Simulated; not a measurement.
The site moment computed for CrCuO2, space group R-3m.

Computed with an electronic-structure code: LDA with U = 4.55 eV on Cr d and U = 7.8 eV on Cu d; plane-wave spin-polarised DFT, collinear, default PAW files, self-consistent single point. Run with cutoff 420 eV, 5×10×10 k-mesh, Fermi-Dirac occupations, smearing width 0.1 eV, search for lower states off, initial order antiferro q=(1/2,1/2,1/2) +-+-, supercell matrix ([2, 0, 0], [1, 1, 0], [1, 0, 1]), start orbitals matrices of the lowest run so far, starting moments 3 -3 1 -1 0 0 0 0 μB. Functional: LDA with U = 4.55 eV on Cr d and U = 7.8 eV on Cu d. The state is antiferromagnetic and need not be the lowest. The cell is a database entry; whether it is the phase that this substance takes at low temperature was not checked, so the results belong to this structure alone. The program's own search for lower states was off in the run that this rests on.

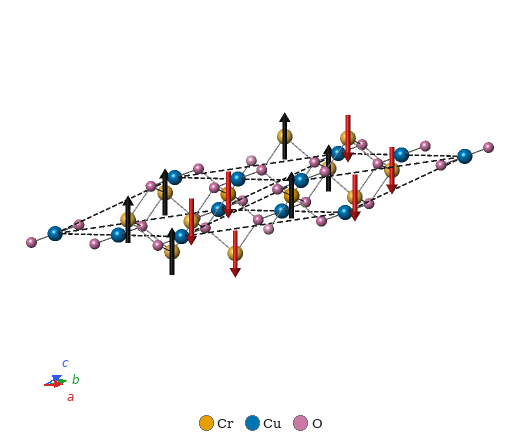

Site moment as arrows, the longest 2.50 μB. Up and down stand for the sign. Arrows give size and sign along the axis of quantisation, drawn up and down the page. The two directions have two colours. Some periodic images of atoms are drawn too.

Read off the main features.

Of the site moment by atom, the largest in size is 2.50 μB, on Cr1. Opposed moments of equal size cancel, so the cell has no net moment. Symmetry leaves 3 kinds of site among the 8 atoms, and equivalent atoms carry values of equal size.

Run time: 25 s on 2 threads of Arm Neoverse V1, shared host (SCF, LDA+U, spin-polarised, CrCuO2, 8 atoms, k-mesh 5×10×10, cutoff 420 eV).

[Hosts, paths, dates, database ids (printed as entryN), source tags and the programs' standing remarks are cut or masked in the printed files.]

[Where a cell is said to come from a database of computed structures, the database is the Materials Project.]
